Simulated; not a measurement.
# LiPb with displaced atoms: what is left of the bands

LiPb (space group Pm3̄m) with its atoms displaced at random by 0.16 Å (root mean square). The shading is the changed cell's spectral weight at each wave vector k of the small cell; thin lines are the bands of the unchanged one, joined by number, so that crossings can look like narrow gaps. For this picture levels are drawn 160 meV wide (full width at half height); dark means much weight. Taken from an r²SCAN calculation by the program (a plane-wave cutoff of 500 eV and 4 × 4 × 4 k-points). Zero is the Fermi level.

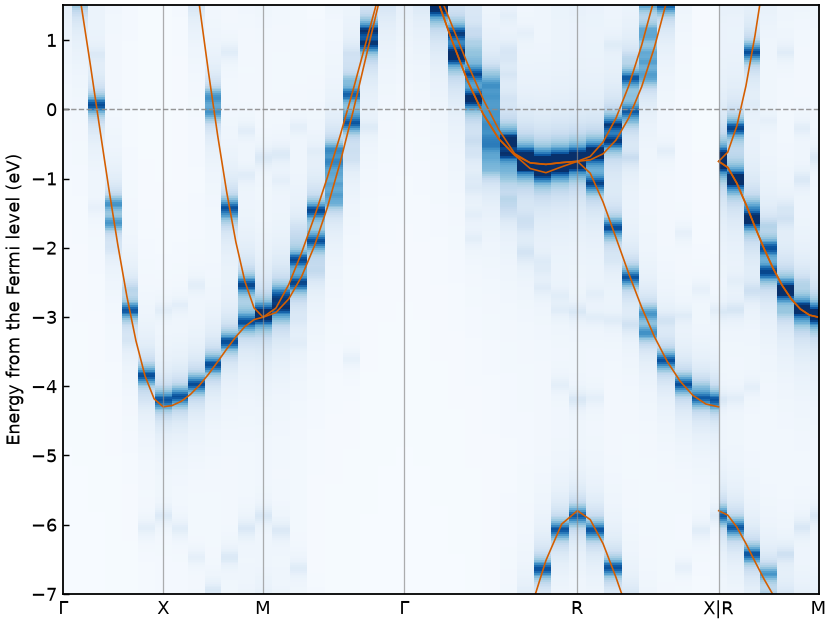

Of the filled weight down to −5.0 eV, 63 % lies in levels that hold at least 0.8 of a state, those at one energy counted together, and 25 % in fragments under 0.5. So the bands are blurred but not washed out by the displacements. A real crystal averages over many such arrangements, which smooths the split levels into broad bands. Spin–orbit coupling is left out. It splits the 6p states of Pb by over 1 eV, so the real states there look different.

Measured cost of the runs behind these results (r2SCAN, LiPb, cutoff 500 eV), all on 4 threads of Intel Xeon at 2.60GHz (Ice Lake), shared host:

| run | atoms | k-mesh | dense mesh | wall time |
| --- | --- | --- | --- | --- |
| SCF, states at listed k-points and DOS | 16 | 4×4×4 | – | 85 s |
| SCF, bands and DOS | 2 | 12×12×12 | 16×16×16 | 4.4 s |
